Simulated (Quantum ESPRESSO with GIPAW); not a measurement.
# How far the functional moves the shieldings of BaTiO₃

BaTiO₃ in the cubic space group Pm3̄m. GIPAW with LDA, Wu-Cohen and PBE, as programmed for Quantum ESPRESSO, gave the shielding tensors, with the atoms as given. Atoms, cutoff and mesh are the same in all of them. The shieldings leave out the macroscopic shape term, which is the same for all sites.

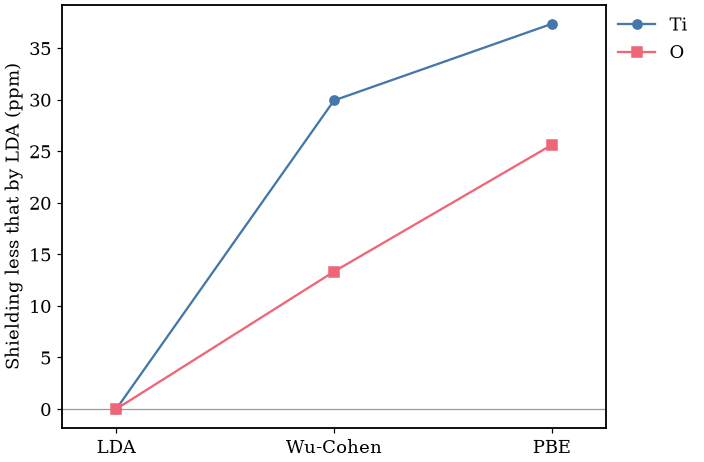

| site | neighbours | LDA (ppm) | Wu-Cohen (ppm) | PBE (ppm) |
| --- | --- | --- | --- | --- |
| Ti | six O at 2.00 Å | −438.1 | −408.2 | −400.7 |
| O | two Ti and four Ba at 2.00 to 2.83 Å | −380.8 | −367.5 | −355.2 |

Ti answers more to the functional: its shielding spans 37.4 ppm, that of O 25.6 ppm. Shieldings of different functionals shouldn't be mixed: a shift needs its reference from the same one.

Unless a measurement is named, the values are calculated.

Wall times in the study that this comes from, which may hold more runs than are used here (BaTiO3, 5 atoms, k-mesh 7×7×7, cutoff 60 Ry), all on 4 MPI ranks of AMD EPYC 9R45 (Zen 5), shared host:

| program | run | level | wall time |
| --- | --- | --- | --- |
| Quantum ESPRESSO | SCF | PBE | 36 s |
| Quantum ESPRESSO's gipaw.x | NMR shieldings | PBE | 2.5 min |
| Quantum ESPRESSO | SCF | LDA | 42 s |
| Quantum ESPRESSO's gipaw.x | NMR shieldings | LDA | 2.4 min |
| Quantum ESPRESSO | SCF | Wu-Cohen | 37 s |
| Quantum ESPRESSO's gipaw.x | NMR shieldings | Wu-Cohen | 2.5 min |

Each time is that of one step. Some steps read the files of earlier runs, which need not all be listed here.

[This study's Quantum ESPRESSO runs used a patched development version (8.0dev).]
